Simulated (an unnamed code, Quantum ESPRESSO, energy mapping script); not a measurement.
# NaFeO2: exchange couplings from total energies

How strongly do the moments of NaFeO2 couple under PBE+U (4.5 eV)? The plan is to run several orders and fit a Heisenberg model.

Program: the unnamed code. Level of theory: PBE with U = 4.5 eV on Fe d, ortho-atomic projectors; plane waves, U on orthogonalised atomic orbitals unless named otherwise, collinear spin, no spin–orbit coupling. Results are calculated unless marked as measured.

The database entry behind the starting cell differs from later determinations by our own check (an axis about 1.0 % short against later determinations), so it need not match the best structure at ambient conditions.

### 1. The starting structure

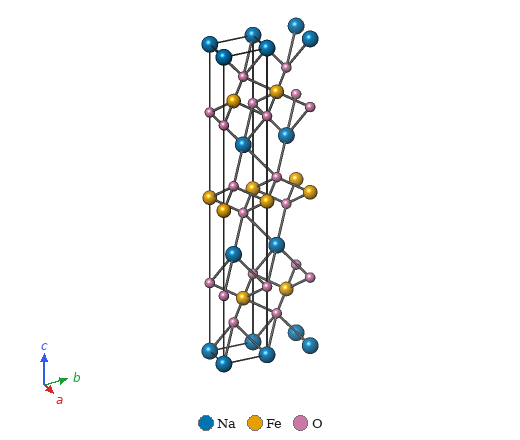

The cell as given, slightly off an axis (sodium blue, iron orange, oxygen pink). 1×2×1 cells are drawn. This picture shows the conventional cell, with its axes. Bonds to atoms that aren't drawn are left out. Some periodic images of atoms are drawn too.

Coordinates:

```cif
data_structure
_symmetry_space_group_name_H-M 'R-3m:H'
_symmetry_Int_Tables_number 166
_cell_length_a 3.0187
_cell_length_b 3.0187
_cell_length_c 15.9341
_cell_angle_alpha 90.000
_cell_angle_beta 90.000
_cell_angle_gamma 120.000
_cell_volume 125.75
loop_
_atom_site_label
_atom_site_type_symbol
_atom_site_symmetry_multiplicity
_atom_site_Wyckoff_symbol
_atom_site_fract_x
_atom_site_fract_y
_atom_site_fract_z
_atom_site_occupancy
Na1 Na 3 a 0.00000 0.00000 0.00000 1
Fe1 Fe 3 b 0.66667 0.33333 0.83333 1
O1 O 6 c 0.00000 0.00000 0.77800 1
```

A Hubbard U penalises fractional filling of the shell. It raises the cost of virtual hops to the neighbours, so couplings that rest on such hops usually weaken.

### 2. Seed run in the crystal's own cell

A corrected shell can settle in several orbital fillings. One parallel run, with an occupation width a fifth wider than the orders use, therefore is to supply the occupation matrices. All orders start from them.

Input file input.yaml:

```yaml
crystal:
  lattice:
    - [1.509368872, 0.871434525, 5.311356463]
    - [-1.509368872, 0.871434525, 5.311356463]
    - [0.0, -1.742869049, 5.311356463]
  atoms:
    - { symbol: Na, position: [0.0, 0.0, 0.0] }
    - { symbol: Fe, position: [0.5, 0.5, 0.5], spin: 4.0 }
    - { symbol: O, position: [0.778, 0.778, 0.778] }
    - { symbol: O, position: [0.222, 0.222, 0.222] }
magnetization:
  spin_polarized: true
kpoints:
  mp_grid: { grid: [8, 8, 8] }
hamiltonian:
  xc: pbe
  hubbard:
    sites: [{ species: Fe, l: d, u_eff: 4.5 }]
    projectors: ortho-atomic
scf:
  occupations: { method: fermi_dirac, width: 0.06 }
output:
  eigenvalues: true
```

Started as:

```bash
$ dft run input.yaml --threads 4 --pin off --max-ram 14336MiB --backend cpu --events-out ev --progress --plain --runs-dir out
```

Numbers of over 12 decimals in the logs are rounded to 6 here.

The log of the run:

```text
basis.fft_grid_basis auto: the FFT boxes are laid along the combinations [[1, 0, -1], [0, 1, -1], [0, 0, 1]] of the cell's own vectors, 3.019, 3.019 and 5.590 Å long. The dense box has 24×24×40 points. Along the cell's own vectors, as sized, it would have 40×40×40, 2.78 times as many. Of the 12 symmetry operations that the crystal satisfies within crystal.symmetry.tolerance (time reversal apart; of a slab, those that [...]
Engine: dft, aarch64-unknown-linux-gnu
Pseudopotentials: kind: paw
Pseudopotential: Na, paw, valence charge 9, recommended cutoff 420 eV (normal), Na.paw
Pseudopotential: Fe, paw, valence charge 16, recommended cutoff 420 eV (normal), Fe.paw
Pseudopotential: O, paw, valence charge 6, recommended cutoff 420 eV (normal), O.paw
Functional definition: PBE
  parameter kappa = 0.804
  parameter beta = 0.066725
  exchange = pbe_x(kappa = kappa, mu = beta*pi^2/3)
  correlation = pbe_c(beta = beta)
Crystal: 4 atoms, lattice volume = 41.917 Å³
Basis set: ecut = 420 eV, 803 PW (Γ), FFT grids on a1−a3, a2−a3, a3
Bands: 25, of which v1, the nominal top of the filled ones, is band 19 counted from 1 (18 counted from 0)
Symmetry: 12 space group operations
Space group: R-3m (ITA 166), of the structure as read, at distance tolerance 3.5e-5 Å
Magnetic group: BNS 166.97 (UNI 1327), of the structure as read, at distance tolerance 3.5e-5 Å
k-points: 65 of 512
Non-local potential: Na, projectors of the file, l = 0: 3, l = 1: 2, l = 2: 1
Non-local potential: Fe, projectors of the file, l = 0: 3, l = 1: 2, l = 2: 3, l = 3: 1
Non-local potential: O, projectors of the file, l = 0: 2, l = 1: 2, l = 2: 1
PAW form: soft (Blöchl's): semilocal exchange-correlation on the pseudo side does not see the compensation charge
PAW one-centre angular grid: Na, 110 points (default); XC on 64 Gauss nodes
PAW one-centre angular grid: Fe, 590 points (default); XC on 64 Gauss nodes
PAW one-centre angular grid: O, 110 points (default); XC on 64 Gauss nodes
Initial density: superposition of atomic densities (chi_scale 0.1, normalization cell, long waves kept (reshape's long-wave potential 0.18 eV rms))
Starting moments: Σ|m| = 4 μB on 1 of 4 sites
Initial wavefunctions: pseudopotential atomic-orbital guess
Functional: x = pbe(κ = 0.804, μ = 0.219515), c = pbe(β = 0.066725)
SCF iter   1: F=—  HF=-7099.639518 eV  |F-HF|=—  |Δ(HF+E_count)|=         —  Δρ=6.55e-2 (↑6.55e-2 ↓5.12e-2)  dr2=2.16e0  dr2_m=6.99e-1  M=4.810 μB ∫|m|=4.810 μB  β_m=1.00  ethr=3.10e-3  ⟨swp⟩=5.5  Hψ=12332  notcnv=0
preconditioner: auto → Kerker (q_TF=auto, 2.672 Å⁻¹)  [metal: Δε(μ)=0.002 eV  Ē_g=17.412 eV  σ=0.060 eV  W_gap=0.01  n_scr=16 (ndim 8)  ℏωp=29.8 eV  f_vac=0.000  D(μ)=2.14/eV (n_scr^D=22)]
[...]
SCF iter  11: F=—  HF=-7099.621853 eV  |F-HF|=—  |Δ(HF+E_count)|=   3.42e-3  Δρ=4.73e-4 (↑3.93e-4 ↓4.73e-4)  dr2=2.52e-4  dr2_m=3.90e-6  M=5.000 μB ∫|m|=5.001 μB  β_m=0.51  ethr=1.27e-8  ⟨swp⟩=3.0  Hψ=8225  notcnv=0  defer=108
SCF iter  12: F=—  HF=-7099.621802 eV  |F-HF|=—  |Δ(HF+E_count)|=   5.12e-5  Δρ=2.98e-4 (↑5.34e-5 ↓2.98e-4)  dr2=2.62e-5  dr2_m=9.68e-6  M=5.000 μB ∫|m|=5.001 μB  β_m=0.62  ethr=1.27e-8  ⟨swp⟩=3.0  Hψ=6361  notcnv=0  defer=108
SCF iter  13: F=—  HF=-7099.621810 eV  |F-HF|=—  |Δ(HF+E_count)|=   8.32e-6  Δρ=1.32e-4 (↑4.66e-5 ↓1.32e-4)  dr2=6.23e-6  dr2_m=2.03e-6  M=5.000 μB ∫|m|=5.001 μB  β_m=0.81  ethr=1.27e-8  ⟨swp⟩=2.1  Hψ=4562  notcnv=0  defer=108
SCF iter  14: F=—  HF=-7099.621812 eV  |F-HF|=—  |Δ(HF+E_count)|=   2.02e-6  Δρ=6.05e-5 (↑4.88e-5 ↓6.05e-5)  dr2=4.03e-6  dr2_m=1.24e-7  M=5.000 μB ∫|m|=5.001 μB  β_m=0.60  ethr=1.27e-8  ⟨swp⟩=2.0  Hψ=5506  notcnv=0  defer=108
SCF iter  15: F=-7099.621811 eV  HF=-7099.621811 eV  |F-HF|=1.08e-8  |Δ(HF+E_count)|=   1.10e-6  Δρ=8.82e-6 (↑4.44e-6 ↓8.82e-6)  dr2=1.98e-8  dr2_m=1.37e-8  M=5.000 μB ∫|m|=5.001 μB  ethr=2.70e-10  ⟨swp⟩=4.7  Hψ=9966  notcnv=0
SCF 1 converged in 15 iterations: F = -7099.621811 eV  dr2 = 1.98e-8
[...]
SCF converged after 15 iterations
Magnetization: 5.0000 μB (21.0000 up, 16.0000 down)
Absolute magnetization: 5.0005 μB (∫|ρ↑−ρ↓|, with the PAW one-centre terms)
Spin contamination: 0.0037 ħ² per cell (⟨S²⟩ above its minimum at these occupations)
Per-site moments (μB) at R_I (Å): [(0.010209, 1.025844), (3.886836, 0.805692), (0.301239, 0.805692), (0.301239, 0.805692)]
Free energy (F): -7099.621811 eV
Harris-Foulkes:  -7099.621811 eV  (|F-HF|=1.08e-8)
Internal energy: -7099.621809 eV  (E = F + TS)
E sigma→0 (E₀):  -7099.621810 eV
Entropy (-TS):   -0.000003 eV (-0.001 meV/atom)
Fermi energy:    10.811030 eV
--- Per-component energies (eV) ---
  E_band       = -527.782107
  E_kinetic    = 813.798885
  E_local      = -4772.342365  (includes V_loc(G=0)·N_el)
  E_nonlocal   = 437.879764
  E_hartree    = 1900.217293
  E_xc         = -304.266484
  E_vxc        = -390.009310  (∫ρ·V_xc dr)
  E_hubbard    = 1.584763  (on-site DFT+U / exact-exchange correction)
  E_vhub       = -10.141497  (the Hubbard potential's part of the band-sum identity)
  E_paw        = -1945.798983  (= ΣΔE_a)
  E_vpaw       = -407.407571  (= ΣTr[D̂ρ^β])
  E_aug_tail   = 0.006003  (compensation charges beyond the density's cutoff)
  E_ewald      = -3230.700684
  E_smearing   = -0.000003  (= −TS)
  E_closure    = -0.000000  (closes the sum)
  Σ components = -7099.621811   (vs F -7099.621811, Δ=0.00e0)
--- Band table (eV; the first three rows and the last of 130) ---
  k-point 0 ↑: bands = [... 15 lower, 6.6567, 7.7275, 7.9562, 7.9562, 10.1366, 10.1366, 12.4935, 16.9577, ... 2 higher]
  k-point 1 ↑: bands = [... 15 lower, 6.5012, 7.4409, 7.8418, 7.9342, 9.5813, 10.0515, 13.1470, 17.3766, ... 2 higher]
  k-point 2 ↑: bands = [... 15 lower, 5.9421, 6.8297, 7.3719, 8.2683, 8.4603, 9.9842, 14.4849, 17.9566, ... 2 higher]
  k-point 64 ↓: bands = [... 15 lower, 8.4901, 11.5762, 11.5762, 12.4165, 14.0498, 14.0498, 14.5210, 16.7284, ... 2 higher]
Occupation matrices written to <dir>
```

It took 2.7 s on 4 threads of Arm Neoverse V2, shared host; peak memory 0.41 GiB; 9.5 s of CPU time.

This step gave:

```yaml
final_state: ferromagnetic
electrons_in_the_corrected_shells: 5.916 e
largest_moment: 3.887 μB
```

### 3. Run 1 (parallel; cell A, 8 atoms)

Each cell gets its own parallel run on the same mesh, so that most of the mesh error cancels in the differences.

Input file input.yaml:

```yaml
crystal:
  lattice:
    - [-1.509368872, 2.614303574, 0.0]
    - [-4.528106616, -2.614303574, 0.0]
    - [1.509368872, 0.871434525, 5.311356463]
  atoms:
    - { symbol: Na, position: [0.5, 0.5, 0.0] }
    - { symbol: Na, position: [0.0, 0.0, 0.0] }
    - { symbol: Fe, position: [0.5, 0.0, 0.5], spin: 4.0 }
    - { symbol: Fe, position: [0.0, 0.5, 0.5], spin: 4.0 }
    - { symbol: O, position: [0.5, 0.278, 0.334] }
    - { symbol: O, position: [0.0, 0.778, 0.334] }
    - { symbol: O, position: [0.5, 0.722, 0.666] }
    - { symbol: O, position: [0.0, 0.222, 0.666] }
magnetization:
  spin_polarized: true
kpoints:
  mp_grid: { grid: [7, 4, 4] }
hamiltonian:
  xc: pbe
  hubbard:
    sites:
      - { species: Fe, l: d, u_eff: 4.5 }
      - { site: 2, l: d, u_eff: 4.5, starting_ns: [{ spin: up, occupation_matrix: fe2_major }, { spin: down, occupation_matrix: fe2_minor }] }
      - { site: 3, l: d, u_eff: 4.5, starting_ns: [{ spin: up, occupation_matrix: fe2_major }, { spin: down, occupation_matrix: fe2_minor }] }
    projectors: ortho-atomic
    occupation_matrices:
      fe2_major:
        matrix:
          - [0.997, 0.0, 0.0, 0.0, 0.0]
          - [0.0, 0.997, 0.0, 0.0, 0.002]
          - [0.0, 0.0, 0.997, 0.002, 0.0]
          - [0.0, 0.0, 0.002, 0.996, 0.0]
          - [0.0, 0.002, 0.0, 0.0, 0.996]
      fe2_minor:
        matrix:
          - [0.091, 0.0, 0.0, 0.0, 0.0]
          - [0.0, 0.224, 0.0, 0.0, -0.122]
          - [0.0, 0.0, 0.224, -0.122, 0.0]
          - [0.0, 0.0, -0.122, 0.197, 0.0]
          - [0.0, -0.122, 0.0, 0.0, 0.197]
scf:
  occupations: { method: fermi_dirac, width: 0.05 }
output:
  eigenvalues: true
```

The log of the run:

```text
[...]
Crystal: 8 atoms, lattice volume = 83.833 Å³
Basis set: ecut = 420 eV, 1631 PW (Γ)
Bands: 50, of which v1, the nominal top of the filled ones, is band 37 counted from 1 (36 counted from 0)
Symmetry: 8 space group operations
[...]
k-points: 40 of 112
[...]
Starting moments: Σ|m| = 8 μB on 2 of 8 sites
[...]
SCF iter   1: F=—  HF=-14199.537912 eV  |F-HF|=—  |Δ(HF+E_count)|=         —  Δρ=6.97e-2 (↑6.97e-2 ↓5.61e-2)  dr2=4.23e0  dr2_m=1.83e0  M=9.990 μB ∫|m|=9.990 μB  β_m=1.00  ethr=3.10e-3  ⟨swp⟩=6.0  Hψ=13704  notcnv=0  defer=13
[...]
spin=Collinear: Resta preconditioning applied to the charge; magnetization (m = ρ↑ − ρ↓) channel mixes plain (no charge-response kernel on spin).
SCF iter   2: F=—  HF=-14198.697066 eV  |F-HF|=—  |Δ(HF+E_count)|=   8.41e-1  Δρ=2.52e-2 (↑2.52e-2 ↓2.45e-2)  dr2=2.00e0  dr2_m=5.20e-2  M=10.000 μB ∫|m|=10.000 μB  β_m=1.00  ethr=3.10e-3  ⟨swp⟩=2.8  Hψ=7878  notcnv=0  defer=374
[...]
SCF iter  13: F=-14199.243753 eV  HF=-14199.243753 eV  |F-HF|=1.66e-8  |Δ(HF+E_count)|=   8.12e-8  Δρ=2.94e-6 (↑2.94e-6 ↓2.73e-6)  dr2=2.81e-8  dr2_m=1.36e-10  M=10.000 μB ∫|m|=10.001 μB  ethr=1.35e-10  ⟨swp⟩=9.7  Hψ=13235  notcnv=0
SCF 1 converged in 13 iterations: F = -14199.243753 eV  dr2 = 2.81e-8
[...]
SCF converged after 13 iterations
Magnetization: 10.0000 μB (42.0000 up, 32.0000 down)
Absolute magnetization: 10.0011 μB (∫|ρ↑−ρ↓|, with the PAW one-centre terms)
[...]
Per-site moments (μB) at R_I (Å): [(0.010212, 1.025844), (0.010212, 1.025844), (3.886849, 0.805692), (3.886849, 0.805692), (0.301229, 0.805692), (0.301229, 0.805692), (0.301229, 0.805692), (0.301229, 0.805692)]
Free energy (F): -14199.243753 eV
[...]
Internal energy: -14199.243752 eV  (E = F + TS)
E sigma→0 (E₀):  -14199.243752 eV
Entropy (-TS):   -0.000000 eV (-0.000 meV/atom)
Fermi energy:    10.810527 eV
[...]
--- Specified on-site occupations, and those of the state reported ---
  electrons in the specified blocks: 11.8320 specified, 11.8320 found
  site 2 (l=d) ↓: largest change of an orbital's occupation 0.0004; electrons 0.9330 specified, 0.9330 found; spectral distance 0.0007
[...]
site 3 (l=d) ↑: largest change of an orbital's occupation 0.0004; electrons 4.9830 specified, 4.9830 found; spectral distance 0.0006
[...]
--- Band table (eV; the first three rows and the last of 80) ---
  k-point 0 ↑: bands = [... 33 lower, 6.6565, 7.3907, 7.7273, 7.9560, 7.9560, 9.2940, 10.0946, 10.1364, ... 9 higher]
  k-point 1 ↑: bands = [... 33 lower, 6.6344, 7.2673, 7.4088, 7.9401, 7.9401, 9.1782, 10.0909, 10.1508, ... 9 higher]
  k-point 2 ↑: bands = [... 33 lower, 6.6015, 7.1303, 7.1363, 7.9249, 7.9250, 9.0669, 10.0864, 10.1653, ... 9 higher]
  k-point 39 ↓: bands = [... 33 lower, 11.4848, 12.2062, 12.2062, 12.2491, 12.2491, 13.1278, 13.1278, 13.6826, ... 9 higher]
Occupation matrices written to <dir>
```

It took 5.6 s on 4 threads; peak memory 0.59 GiB.

Spin moment in the sphere by atom:

```csv
atom,spin moment in the sphere (μB)
Na1,0.01
Na2,0.01
Fe3,3.89
Fe4,3.89
O5,0.30
O6,0.30
O7,0.30
O8,0.30
```

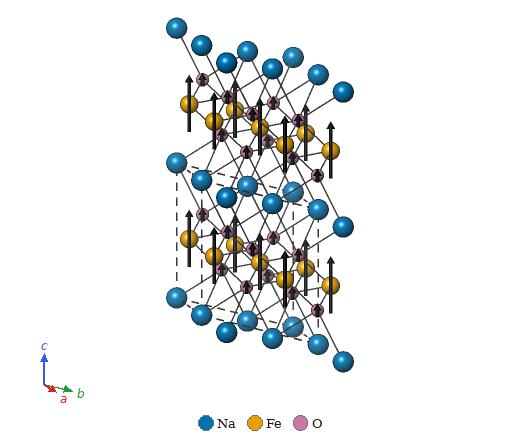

Spin moment in the sphere as arrows, the longest 3.89 μB. Up and down stand for the sign. Arrows give size and sign along the axis of quantisation, drawn up and down the page. Each arrow also spans its atom, so small moments look longer than they are. 2×1×2 cells are drawn. Some periodic images of atoms are drawn too.

The run ends ferromagnetic.

### 4. Order 2: compensated +−, cell A of 8 atoms

This order reverses 4 of the 6 neighbours at 3.02 Å, 4 of the 6 neighbours at 5.23 Å and 4 of the 6 neighbours at 5.59 Å, counted for an average magnetic atom.

input.yaml: that of step 3 with these lines changed.

```diff
@@ -9,3 +9,3 @@
     - { symbol: Fe, position: [0.5, 0.0, 0.5], spin: 4.0 }
-    - { symbol: Fe, position: [0.0, 0.5, 0.5], spin: 4.0 }
+    - { symbol: Fe, position: [0.0, 0.5, 0.5], spin: -4.0 }
     - { symbol: O, position: [0.5, 0.278, 0.334] }
@@ -24,3 +24,3 @@
       - { site: 2, l: d, u_eff: 4.5, starting_ns: [{ spin: up, occupation_matrix: fe2_major }, { spin: down, occupation_matrix: fe2_minor }] }
-      - { site: 3, l: d, u_eff: 4.5, starting_ns: [{ spin: up, occupation_matrix: fe2_major }, { spin: down, occupation_matrix: fe2_minor }] }
+      - { site: 3, l: d, u_eff: 4.5, starting_ns: [{ spin: up, occupation_matrix: fe2_minor }, { spin: down, occupation_matrix: fe2_major }] }
     projectors: ortho-atomic
```

The log of the run:

```text
[...]
Crystal: 8 atoms, lattice volume = 83.833 Å³
Basis set: ecut = 420 eV, 1631 PW (Γ)
Bands: 50, of which v1, the nominal top of the filled ones, is band 37 counted from 1 (36 counted from 0)
Symmetry: 4 space group operations
[...]
k-points: 40 of 112
[...]
Starting moments: Σ|m| = 8 μB on 2 of 8 sites
Starting magnetic order: antiferromagnet; a translation exchanges its spin sublattices: spin-degenerate at every k-point
[...]
SCF iter   1: F=—  HF=-14199.988567 eV  |F-HF|=—  |Δ(HF+E_count)|=         —  Δρ=5.53e-2 (↑5.53e-2 ↓5.53e-2)  dr2=4.70e0  dr2_m=9.07e-1  M=0.000 μB ∫|m|=8.492 μB  β_m=1.00  ethr=3.10e-3  ⟨swp⟩=6.0  Hψ=6937  notcnv=0  defer=6
[...]
SCF iter  14: F=-14199.454043 eV  HF=-14199.454043 eV  |F-HF|=1.32e-9  |Δ(HF+E_count)|=   4.06e-8  Δρ=1.02e-6 (↑1.02e-6 ↓1.02e-6)  dr2=2.03e-9  dr2_m=2.77e-10  M=0.000 μB ∫|m|=8.904 μB  ethr=1.35e-10  ⟨swp⟩=2.3  Hψ=3816  notcnv=0
SCF 1 converged in 14 iterations: F = -14199.454043 eV  dr2 = 2.03e-9
[...]
SCF converged after 14 iterations
Magnetization: 0.0000 μB (37.0000 up, 37.0000 down)
Absolute magnetization: 8.9116 μB (∫|ρ↑−ρ↓|, with the PAW one-centre terms)
[...]
Per-site moments (μB) at R_I (Å): [(0.010208, 1.025844), (-0.010208, 1.025844), (3.825655, 0.805692), (-3.825655, 0.805692), (-0.085746, 0.805692), (0.085746, 0.805692), (-0.085746, 0.805692), (0.085746, 0.805692)]
Free energy (F): -14199.454043 eV
[...]
Internal energy: -14199.454043 eV  (E = F + TS)
E sigma→0 (E₀):  -14199.454043 eV
Entropy (-TS):   -0.000000 eV (-0.000 meV/atom)
Fermi energy:    10.877972 eV
[...]
--- Specified on-site occupations, and those of the state reported ---
  electrons in the specified blocks: 11.8320 specified, 11.9059 found
[...]
--- Band table (eV; the first three rows and the last of 80) ---
  k-point 0 ↑: bands = [... 33 lower, 8.1939, 8.2026, 9.7028, 9.7303, 11.7804, 12.1001, 12.3122, 12.7164, ... 9 higher]
  k-point 1 ↑: bands = [... 33 lower, 8.1768, 8.1864, 9.6297, 9.7335, 11.8061, 12.1136, 12.3143, 13.4003, ... 9 higher]
  k-point 2 ↑: bands = [... 33 lower, 8.1607, 8.1708, 9.5599, 9.7364, 11.8279, 12.1262, 12.3161, 13.6276, ... 9 higher]
  k-point 39 ↓: bands = [... 33 lower, 7.6347, 7.7473, 9.0255, 9.7312, 11.8459, 12.1420, 12.4041, 13.1037, ... 9 higher]
Occupation matrices written to <dir>
```

The job ended after 3.4 s (4 threads; peak memory 0.58 GiB).

Spin moment in the sphere by atom:

```csv
atom,spin moment in the sphere (μB)
Na1,0.01
Na2,-0.01
Fe3,3.83
Fe4,-3.83
O5,-0.09
O6,0.09
O7,-0.09
O8,0.09
```

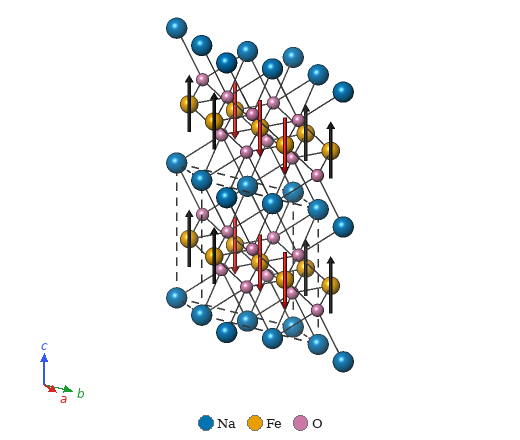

Spin moment in the sphere as arrows, the longest 3.83 μB. Up and down stand for the sign. Arrows give size and sign along the axis of quantisation, drawn up and down the page. The two directions have two colours. 2×1×2 cells are drawn. Some periodic images of atoms are drawn too.

The run ends antiferromagnetic, 105.14 meV a magnetic atom below the parallel order of its cell.

[end of part 1 of 2]

[Logs and program files are shortened in this print: banners, set-up blocks, solver, clock and traceback lines can be left out without a mark of their own.]

[Logs are printed without paths, hosts, clocks, repeated set-up lines and the standing remarks that a program may print on its own settings, such as how far it seeks lower states.]

[Hosts, paths, dates, database ids (printed as entryN), source tags and the programs' standing remarks are cut or masked in the printed files.]

[Where a cell is said to come from a database of computed structures, the database is the Materials Project.]

[This study's Quantum ESPRESSO runs used version 7.5.]
